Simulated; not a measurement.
**FeSb: parallel and opposed starts**

A self-consistent run ends on one state, which hangs on the start. Several orders of FeSb are therefore started and their energies compared.

Main program and level: unnamed code; PBEsol; plane-wave spin-polarised DFT, collinear, PAW, self-consistent single point; PAW set soft_1.

The database entry behind the starting cell differs from later determinations by our own check (0.1 to 0.3 % short, probably kX units), so it need not match the best structure at ambient conditions.

In doubt: warnings of the run leave room for a lower electronic state (step 3), so energies may not be the lowest and differences between runs may mislead.

## Step 1: The starting structure

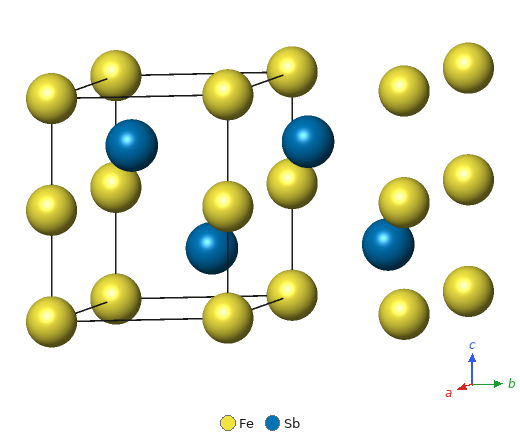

Start, viewed slightly off an axis; iron yellow, antimony blue. 1×2×1 cells are drawn. Some periodic images of atoms are drawn too.

## Step 2: Order 1, typed as ferro ++

The first start has every moment pointing the same way.

input.yaml

```yaml
crystal:
  lattice:
    - [4.06, 0.0, 0.0]
    - [-2.03, 3.5160631394, 0.0]
    - [0.0, 0.0, 5.13]
  atoms:
    - { symbol: Fe, position: [0.0, 0.0, 0.0], spin: 2.8 }
    - { symbol: Fe, position: [0.0, 0.0, 0.5], spin: 2.8 }
    - { symbol: Sb, position: [0.3333333333, 0.6666666667, 0.25] }
    - { symbol: Sb, position: [0.6666666667, 0.3333333333, 0.75] }
magnetization:
  spin_polarized: true
kpoints:
  mp_grid: { grid: [12, 12, 8] }
hamiltonian:
  xc: pbesol
  pseudopotentials: { kind: paw, paw: { folder: soft_1 }, xc_functional: pbe }
scf:
  occupations: { method: fermi_dirac, width: 0.1 }
  lower_state_search: "off"
checkpoint:
  write: ground.run
  compress: false
  write_wavefunctions: false
  write_every: 100000
output:
  write_density: true
  write_potential: true
  elf: true
  volumetric_format: npy
```

The run is started by

```console
> dft run input.yaml --threads 4 --pin off --max-ram 8192MiB --backend cpu --events-out ev --progress --plain --runs-dir out
```

Numbers of over 12 decimals in the logs are rounded to 6 here.

Output:

```text
Engine: dft, x86_64-unknown-linux-gnu
Pseudopotentials: kind: paw
Pseudopotential: Fe, paw, valence charge 16, recommended cutoff 420 eV (normal), soft_1/Fe.paw
Pseudopotential: Sb, paw, valence charge 15, recommended cutoff 420 eV (normal), soft_1/Sb.paw
Functional definition: PBEsol
  exchange = pbesol_x
  correlation = pbesol_c
Crystal: 4 atoms, lattice volume = 73.232 Å³
Basis set: ecut = 420 eV, 1421 PW (Γ)
Bands: 41, of which v1, the nominal top of the filled ones, is band 31 counted from 1 (30 counted from 0)
Symmetry: 24 space group operations
Space group: P63/mmc (ITA 194), of the structure as read, at distance tolerance 4.2e-5 Å
Magnetic group: BNS 194.263 (UNI 1493), of the structure as read, at distance tolerance 4.2e-5 Å
k-points: 95 of 1152
Non-local potential: Fe, projectors of the file, l = 0: 3, l = 1: 2, l = 2: 3, l = 3: 1
Non-local potential: Sb, projectors of the file, l = 0: 2, l = 1: 2, l = 2: 2, l = 3: 1
PAW form: soft (Blöchl's): semilocal exchange-correlation on the pseudo side does not see the compensation charge
PAW frozen core: Fe, regenerated for the run's functional, and the local potential with it (the file was generated under x = pbe(κ = 0.804, μ = 0.219515), c = pbe(β = 0.066725))
PAW frozen core: Sb, regenerated for the run's functional, and the local potential with it (the file was generated under x = pbe(κ = 0.804, μ = 0.219515), c = pbe(β = 0.066725))
PAW one-centre angular grid: Fe, 590 points (default); XC on 64 Gauss nodes
PAW one-centre angular grid: Sb, 590 points (default); XC on 64 Gauss nodes
Initial density: superposition of atomic densities (chi_scale 0.1, normalization cell)
Starting moments: Σ|m| = 5.6 μB on 2 of 4 sites
Initial wavefunctions: pseudopotential atomic-orbital guess
Functional: x = pbesol(κ = 0.804, μ = 0.123457), c = pbesol(β = 0.046)
SCF iter   1: F=—  HF=-21715.522087 eV  |F-HF|=—  |Δ(HF+E_count)|=         —  Δρ=1.09e-1 (↑2.67e-2 ↓1.09e-1)  dr2=1.35e1  dr2_m=2.25e0  M=3.241 μB ∫|m|=3.757 μB  β_m=0.30  ethr=3.10e-3  ⟨swp⟩=7.2  Hψ=31367  notcnv=0  defer=7
preconditioner: auto → Kerker (q_TF=auto, 2.654 Å⁻¹)  [metal: Δε(μ)=0.005 eV  Ē_g=18.309 eV  σ=0.100 eV  W_gap=0.01  n_scr=22 (ndim 8)  ℏωp=29.4 eV  f_vac=0.000  D(μ)=4.17/eV (n_scr^D=40)]
spin=Collinear: Kerker preconditioning applied to the charge; magnetization (m = ρ↑ − ρ↓) channel mixes plain (no charge-response kernel on spin).
SCF iter   2: F=—  HF=-21714.428483 eV  |F-HF|=—  |Δ(HF+E_count)|=    1.09e0  Δρ=5.46e-2 (↑5.46e-2 ↓2.05e-2)  dr2=1.50e0  dr2_m=6.35e-1  M=3.707 μB ∫|m|=4.227 μB  β_m=0.30  ethr=3.10e-3  ⟨swp⟩=3.1  Hψ=16482  notcnv=0  defer=409
SCF iter   3: F=—  HF=-21714.235974 eV  |F-HF|=—  |Δ(HF+E_count)|=   1.93e-1  Δρ=3.04e-2 (↑2.91e-2 ↓3.04e-2)  dr2=1.21e0  dr2_m=4.62e-1  M=3.486 μB ∫|m|=4.051 μB  β_m=0.30  ethr=2.42e-3  ⟨swp⟩=2.2  Hψ=12057  notcnv=0  defer=334
SCF iter   4: F=—  HF=-21713.983994 eV  |F-HF|=—  |Δ(HF+E_count)|=   2.52e-1  Δρ=1.59e-2 (↑1.59e-2 ↓9.00e-3)  dr2=1.50e-1  dr2_m=8.47e-2  M=3.728 μB ∫|m|=4.281 μB  β_m=1.00  ethr=1.95e-3  ⟨swp⟩=3.0  Hψ=12127  notcnv=0  defer=331
SCF iter   5: F=—  HF=-21714.001778 eV  |F-HF|=—  |Δ(HF+E_count)|=   1.78e-2  Δρ=6.60e-3 (↑6.60e-3 ↓2.77e-3)  dr2=4.17e-2  dr2_m=8.23e-3  M=3.584 μB ∫|m|=4.221 μB  β_m=0.30  ethr=2.42e-4  ⟨swp⟩=2.1  Hψ=10344  notcnv=0  defer=311
SCF iter   6: F=—  HF=-21713.995263 eV  |F-HF|=—  |Δ(HF+E_count)|=   6.52e-3  Δρ=5.48e-3 (↑4.87e-3 ↓5.48e-3)  dr2=2.44e-3  dr2_m=1.71e-2  M=3.498 μB ∫|m|=4.143 μB  β_m=0.30  ethr=6.72e-5  ⟨swp⟩=2.8  Hψ=12292  notcnv=0  defer=311
Mixer restart at iter 6: flushing history
spin-set hold released at iteration 6 (site moments contracting): the magnetisation degrees of freedom join the quasi-Newton model from the next iteration; the mixer history was flushed
SCF iter   7: F=—  HF=-21713.999200 eV  |F-HF|=—  |Δ(HF+E_count)|=   3.94e-3  Δρ=5.90e-3 (↑4.88e-3 ↓5.90e-3)  dr2=2.08e-3  dr2_m=1.90e-2  M=3.446 μB ∫|m|=4.090 μB  β_m=0.35  ethr=3.94e-6  ⟨swp⟩=2.7  Hψ=12686  notcnv=0  defer=311
SCF iter   8: F=—  HF=-21714.012637 eV  |F-HF|=—  |Δ(HF+E_count)|=   1.34e-2  Δρ=5.44e-3 (↑5.44e-3 ↓3.22e-3)  dr2=3.37e-3  dr2_m=1.23e-2  M=3.292 μB ∫|m|=3.923 μB  β_m=0.67  ethr=3.36e-6  ⟨swp⟩=2.0  Hψ=14075  notcnv=0  defer=311
SCF iter   9: F=—  HF=-21714.024680 eV  |F-HF|=—  |Δ(HF+E_count)|=   1.20e-2  Δρ=6.47e-3 (↑1.06e-3 ↓6.47e-3)  dr2=4.06e-2  dr2_m=5.50e-3  M=3.076 μB ∫|m|=3.690 μB  β_m=0.62  ethr=3.36e-6  ⟨swp⟩=2.5  Hψ=14954  notcnv=0  defer=311
SCF iter  10: F=—  HF=-21714.020588 eV  |F-HF|=—  |Δ(HF+E_count)|=   4.09e-3  Δρ=1.32e-3 (↑1.32e-3 ↓1.07e-3)  dr2=3.28e-3  dr2_m=3.12e-5  M=3.027 μB ∫|m|=3.615 μB  β_m=0.81  ethr=3.36e-6  ⟨swp⟩=2.5  Hψ=15174  notcnv=0  defer=311
SCF iter  11: F=—  HF=-21714.020549 eV  |F-HF|=—  |Δ(HF+E_count)|=   3.84e-5  Δρ=7.27e-4 (↑7.27e-4 ↓6.72e-4)  dr2=1.26e-3  dr2_m=3.31e-6  M=3.025 μB ∫|m|=3.611 μB  β_m=0.89  ethr=3.36e-6  ⟨swp⟩=1.0  Hψ=8559  notcnv=0  defer=311
SCF iter  12: F=—  HF=-21714.020412 eV  |F-HF|=—  |Δ(HF+E_count)|=   1.37e-4  Δρ=6.58e-5 (↑3.92e-5 ↓6.58e-5)  dr2=8.21e-6  dr2_m=3.27e-7  M=3.017 μB ∫|m|=3.601 μB  β_m=0.95  ethr=2.03e-6  ⟨swp⟩=2.0  Hψ=8104  notcnv=0  defer=311
SCF iter  13: F=—  HF=-21714.020411 eV  |F-HF|=—  |Δ(HF+E_count)|=   1.70e-6  Δρ=7.12e-5 (↑4.55e-5 ↓7.12e-5)  dr2=8.86e-6  dr2_m=1.61e-7  M=3.017 μB ∫|m|=3.601 μB  β_m=0.97  ethr=1.32e-8  ⟨swp⟩=2.9  Hψ=14304  notcnv=0  defer=311
SCF iter  14: F=—  HF=-21714.020410 eV  |F-HF|=—  |Δ(HF+E_count)|=   8.87e-7  Δρ=1.42e-5 (↑6.73e-6 ↓1.42e-5)  dr2=3.00e-7  dr2_m=1.58e-8  M=3.018 μB ∫|m|=3.601 μB  β_m=0.98  ethr=1.32e-8  ⟨swp⟩=2.0  Hψ=8177  notcnv=0  defer=311
SCF iter  15: F=—  HF=-21714.020410 eV  |F-HF|=—  |Δ(HF+E_count)|=   1.47e-9  Δρ=7.18e-6 (↑7.10e-6 ↓7.18e-6)  dr2=1.61e-7  dr2_m=1.55e-10  M=3.018 μB ∫|m|=3.601 μB  β_m=0.99  ethr=1.61e-10  ⟨swp⟩=9.1  Hψ=23439  notcnv=0
SCF iter  16: F=-21714.020410 eV  HF=-21714.020410 eV  |F-HF|=4.95e-9  |Δ(HF+E_count)|=   1.48e-8  Δρ=1.94e-6 (↑7.94e-7 ↓1.94e-6)  dr2=6.28e-9  dr2_m=3.33e-10  M=3.018 μB ∫|m|=3.601 μB  ethr=1.61e-10  ⟨swp⟩=2.0  Hψ=14490  notcnv=0
SCF 1 converged in 16 iterations: F = -21714.020410 eV  dr2 = 6.28e-9
  greatest PAW one-centre occupation: 1.001 electrons in one spin orbital (limit 2), on the Fe atom at site 1 (counted from 0), in its partial waves of l = 1
SCF converged after 16 iterations
Magnetization: 3.0177 μB (32.5089 up, 29.4911 down)
Absolute magnetization: 3.6025 μB (∫|ρ↑−ρ↓|, with the PAW one-centre terms)
Spin contamination: 0.1131 ħ² per cell (⟨S²⟩ above its minimum at these occupations)
Per-site moments (μB) at R_I (Å): [(1.618223, 1.0580625), (1.618223, 1.0580625), (-0.064884, 1.102181), (-0.064884, 1.102181)]
Free energy (F): -21714.020410 eV
Harris-Foulkes:  -21714.020410 eV  (|F-HF|=4.95e-9)
Internal energy: -21713.868437 eV  (E = F + TS)
E sigma→0 (E₀):  -21713.944423 eV
Entropy (-TS):   -0.151973 eV (-37.993 meV/atom)
Fermi energy:    14.266628 eV
--- Per-component energies (eV) ---
  E_band       = -758.995775
  E_kinetic    = 991.731105
  E_local      = -8057.490993  (includes V_loc(G=0)·N_el)
  E_nonlocal   = 1372.285209
  E_hartree    = 3387.393697
  E_xc         = -415.106332
  E_vxc        = -464.053573  (∫ρ·V_xc dr)
  E_paw        = -11644.721961  (= ΣΔE_a)
  E_vpaw       = -1376.258504  (= ΣTr[D̂ρ^β])
  E_aug_tail   = -0.001710  (compensation charges beyond the density's cutoff)
  E_ewald      = -7348.979566
  E_core_change = 1.022114  (= ΣΔE_core)
  E_smearing   = -0.151973  (= −TS)
  E_closure    = 0.000000  (closes the sum)
  Σ components = -21714.020410   (vs F -21714.020410, Δ=0.00e0)
--- Band table (eV; the first three rows and the last of 190) ---
  k-point 0 ↑: bands = [... 27 lower, 12.6027, 13.2365, 13.2365, 14.8706, 14.8706, 14.9962, 17.0638, 17.0638, ... 6 higher]
  k-point 1 ↑: bands = [... 27 lower, 12.4813, 13.1031, 13.1031, 14.8451, 15.0987, 15.0987, 17.0512, 17.0512, ... 6 higher]
  k-point 2 ↑: bands = [... 27 lower, 12.1475, 12.8621, 12.8621, 14.5267, 15.5927, 15.5927, 16.6456, 16.9990, ... 6 higher]
  k-point 94 ↓: bands = [... 27 lower, 13.6474, 14.0434, 14.0434, 14.7068, 14.7068, 14.8303, 14.8303, 19.1851, ... 6 higher]
```

It took 11 s on 4 threads of Intel Xeon Platinum 8488C (Sapphire Rapids), shared host; peak memory 0.68 GiB.

Site moment by atom:

```tsv
atom	site moment (μB)
Fe1	1.62
Fe2	1.62
Sb3	-0.06
Sb4	-0.06
```

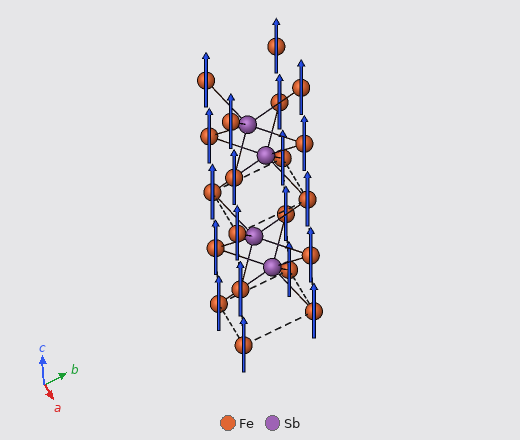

Site moment as arrows, the longest 1.62 μB. Up and down stand for the sign. Arrows give size and sign along the axis of quantisation, drawn up and down the page. Bonds to atoms that aren't drawn are left out. 1×1×2 cells are drawn. Some periodic images of atoms are drawn too.

The run ends ferromagnetic, with moments up to 1.62 μB.

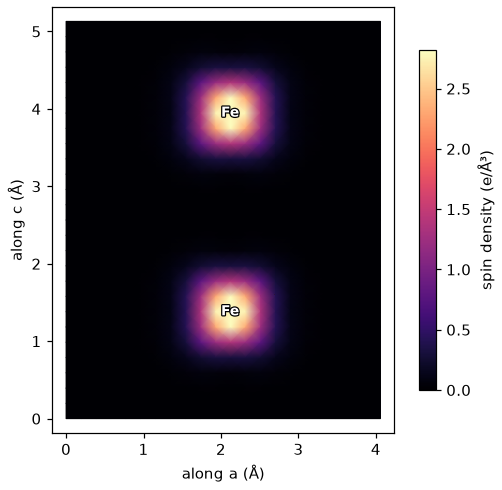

Spin density in the ac plane at fractional y = 0.000, with atoms of Fe within 0.2 Å of it. The map starts off the cell's origin, so that atoms lie inside it.

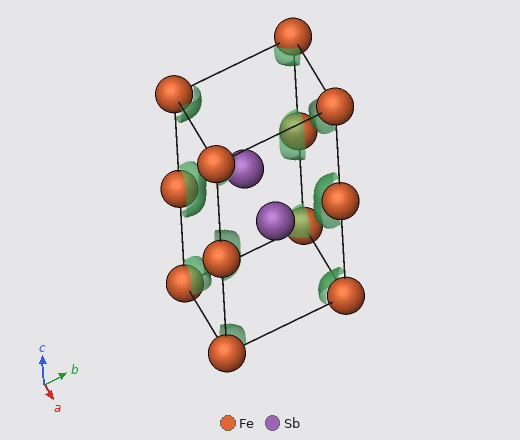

Surface of spin density = 0.26 e/Å³, which holds about 70 % of the integral of its size.

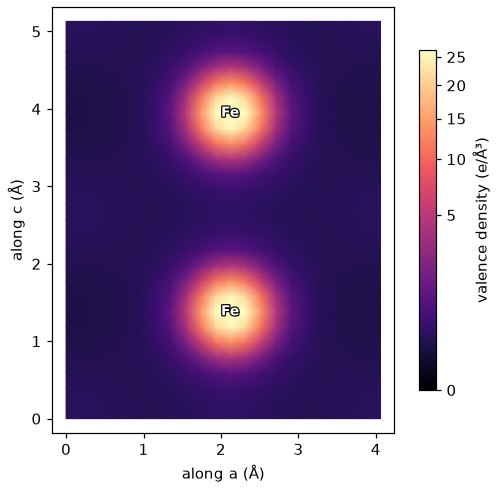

Valence density in the ac plane at fractional y = 0.000, with atoms of Fe within 0.2 Å of it. It is the smooth field of the valence electrons, not physical close to the nuclei. The map starts off the cell's origin, so that atoms lie inside it. The colour scale is stretched toward low values.

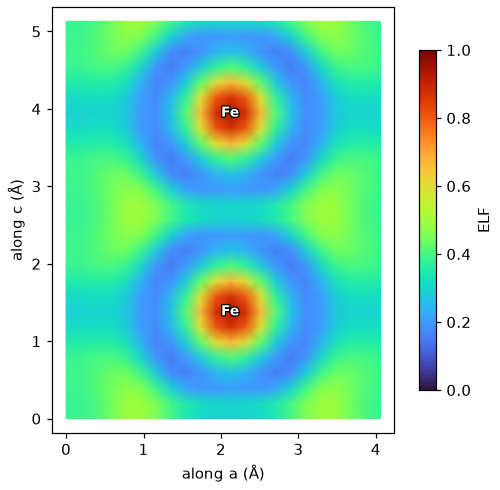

ELF in the ac plane at fractional y = 0.000, with atoms of Fe within 0.2 Å of it. It is the smooth field of the valence electrons, not physical close to the nuclei. The map starts off the cell's origin, so that atoms lie inside it.

## Step 3: Run 2 (antiferro +−)

Now an order with opposed moments, at the same cutoff and smearing.

input.yaml, the sections that differ from step 2:

```yaml
crystal:
  lattice:
    - [4.06, 0.0, 0.0]
    - [-2.03, 3.5160631394, 0.0]
    - [0.0, 0.0, 5.13]
  atoms:
    - { symbol: Fe, position: [0.0, 0.0, 0.0], spin: 2.8 }
    - { symbol: Fe, position: [0.0, 0.0, 0.5], spin: -2.8 }
    - { symbol: Sb, position: [0.3333333333, 0.6666666667, 0.25] }
    - { symbol: Sb, position: [0.6666666667, 0.3333333333, 0.75] }
# magnetization, kpoints, hamiltonian, scf, checkpoint: as in step 2
# output: removed
```

Output:

```text
[...]
Crystal: 4 atoms, lattice volume = 73.232 Å³
Basis set: ecut = 420 eV, 1421 PW (Γ)
Bands: 41, of which v1, the nominal top of the filled ones, is band 31 counted from 1 (30 counted from 0)
Symmetry: 12 space group operations
[...]
k-points: 131 of 1152
[...]
Starting moments: Σ|m| = 5.6 μB on 2 of 4 sites
Starting magnetic order: altermagnet, g-wave, bulk spin-momentum locking; spin-degenerate planes through Γ normal to [0 0 1], [1 -1 0], [1 2 0], [2 1 0] of the run's lattice
[...]
SCF iter   1: F=—  HF=-21715.275036 eV  |F-HF|=—  |Δ(HF+E_count)|=         —  Δρ=8.79e-2 (↑8.79e-2 ↓8.79e-2)  dr2=1.52e1  dr2_m=2.95e0  M=-0.000 μB ∫|m|=3.469 μB  β_m=0.30  ethr=3.10e-3  ⟨swp⟩=6.1  Hψ=42550  notcnv=0  defer=47
[...]
SCF iter  26: F=-21713.737502 eV  HF=-21713.737502 eV  |F-HF|=3.69e-8  |Δ(HF+E_count)|=   1.10e-8  Δρ=5.08e-6 (↑4.09e-6 ↓5.08e-6)  dr2=4.21e-8  dr2_m=3.67e-9  M=0.000 μB ∫|m|=2.291 μB  ethr=2.58e-11  ⟨swp⟩=1.0  Hψ=30126  notcnv=0
The SCF converged. Along the directions that its mixing steps explored, a Ritz value of the dielectric operator 1 − χ₀K read negative at each of the last 4 readings (its real part and the size of its imaginary part sum to between -0.45 and -0.41).
SCF 1 converged in 26 iterations: F = -21713.737502 eV  dr2 = 4.21e-8
[...]
No search for a lower state was made along the close's negative reading: the deck asks for none (scf.lower_state_search: off) (following: asked_to_warn; scf.lower_state_search in the input reference).
SCF converged after 26 iterations
Magnetization: 0.0002 μB (31.0001 up, 30.9999 down)
Absolute magnetization: 2.2938 μB (∫|ρ↑−ρ↓|, with the PAW one-centre terms)
[...]
Per-site moments (μB) at R_I (Å): [(1.044210, 1.0580625), (-1.044043, 1.0580625), (-3.707902378152255e-6, 1.102181), (-3.707902378206815e-6, 1.102181)]
Free energy (F): -21713.737502 eV
[...]
Internal energy: -21713.522394 eV  (E = F + TS)
E sigma→0 (E₀):  -21713.629948 eV
Entropy (-TS):   -0.215108 eV (-53.777 meV/atom)
Fermi energy:    14.229976 eV
[...]
```

Run time: 16 s. Hardware: 4 threads; peak memory 0.8 GiB.

Site moment by atom:

```tsv
atom	site moment (μB)
Fe1	1.04
Fe2	-1.04
Sb3	0.00
Sb4	0.00
```

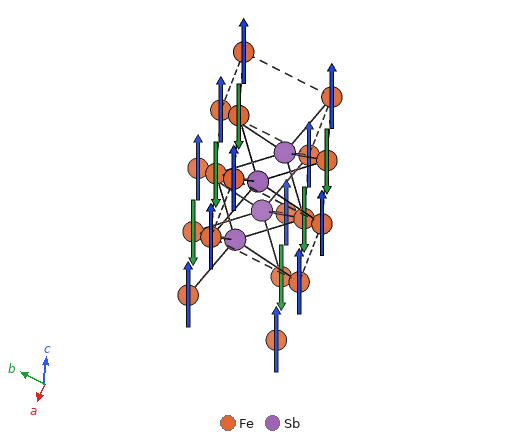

Site moment as arrows, the longest 1.04 μB. Up and down stand for the sign. Arrows give size and sign along the axis of quantisation, drawn up and down the page. The two directions have two colours. Bonds to atoms that aren't drawn are left out. 2×1×1 cells are drawn. Some periodic images of atoms are drawn too.

The run ends antiferromagnetic, with moments up to 1.04 μB, 70.7 meV an atom above the first run in free energy.

## Step 4: Order 3, typed as antiferro q=(0,0,1/2) +−+−

Wavevectors q are in fractions of the reciprocal vectors of the first cell as typed.

This order needs a doubled cell of 8 atoms.

input.yaml, the sections that differ from step 3:

```yaml
crystal:
  lattice:
    - [4.06, 0.0, 0.0]
    - [-2.03, 3.5160631394, 0.0]
    - [0.0, 0.0, 10.26]
  atoms:
    - { symbol: Fe, position: [0.0, 0.0, 0.0], spin: 2.8 }
    - { symbol: Fe, position: [0.0, 0.0, 0.5], spin: -2.8 }
    - { symbol: Fe, position: [0.0, 0.0, 0.25], spin: 2.8 }
    - { symbol: Fe, position: [0.0, 0.0, 0.75], spin: -2.8 }
    - { symbol: Sb, position: [0.3333333333, 0.6666666667, 0.125] }
    - { symbol: Sb, position: [0.3333333333, 0.6666666667, 0.625] }
    - { symbol: Sb, position: [0.6666666667, 0.3333333333, 0.375] }
    - { symbol: Sb, position: [0.6666666667, 0.3333333333, 0.875] }
kpoints:
  mp_grid: { grid: [12, 12, 4] }
# magnetization, hamiltonian, scf, checkpoint: as in step 3
```

Output:

```text
[...]
Crystal: 8 atoms, lattice volume = 146.464 Å³
Basis set: ecut = 420 eV, 2867 PW (Γ)
Bands: 82, of which v1, the nominal top of the filled ones, is band 62 counted from 1 (61 counted from 0)
Symmetry: 12 space group operations
[...]
k-points: 57 of 576 (time reversal used)
[...]
Starting moments: Σ|m| = 11.2 μB on 4 of 8 sites
[...]
Per-site moments (μB) at R_I (Å): [(1.595755, 1.058062), (-1.595755, 1.0580625), (1.595755, 1.0580625), (-1.595755, 1.058062), (-0.047579, 1.102181), (0.047579, 1.102181), (1.8835016367884727e-16, 1.102181), (-2.1975330139336962e-16, 1.102181)]
Free energy (F): -43427.833087 eV
[...]
Internal energy: -43427.516184 eV  (E = F + TS)
E sigma→0 (E₀):  -43427.674635 eV
Entropy (-TS):   -0.316903 eV (-39.613 meV/atom)
Fermi energy:    14.309856 eV
[...]
[key lines of the parts left out:]
SCF converged after 16 iterations
Magnetization: 0.0000 μB (62.0000 up, 62.0000 down)
```

It took 19 s on 4 threads; peak memory 1.1 GiB; 72 s of CPU time.

Site moment by atom:

```tsv
atom	site moment (μB)
Fe1	1.60
Fe2	-1.60
Fe3	1.60
Fe4	-1.60
Sb5	-0.05
Sb6	0.05
Sb7	0.00
Sb8	0.00
```

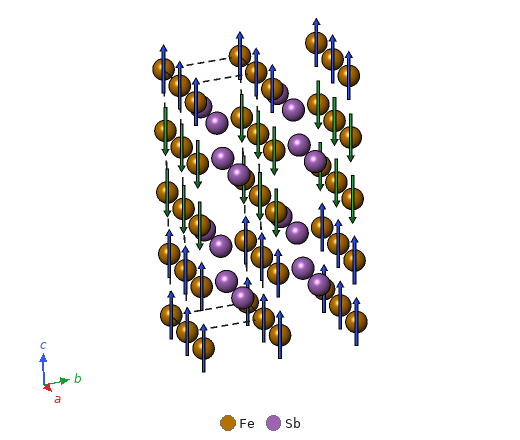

Site moment as arrows, the longest 1.60 μB. Up and down stand for the sign. Arrows give size and sign along the axis of quantisation, drawn up and down the page. The two directions have two colours. 2×2×1 cells are drawn. Some periodic images of atoms are drawn too.

The run ends antiferromagnetic, with moments up to 1.60 μB, 26.0 meV an atom above the first run in free energy.

(Continued in part 2 of 2.)

[Logs and program files are shortened in this print: banners, set-up blocks, solver, clock and traceback lines can be left out without a mark of their own.]

[Logs are printed without paths, hosts, clocks, repeated set-up lines and the standing remarks that a program may print on its own settings, such as how far it seeks lower states.]

[Hosts, paths, dates, database ids (printed as entryN), source tags and the programs' standing remarks are cut or masked in the printed files.]

[Where a cell is said to come from a database of computed structures, the database is the Materials Project.]
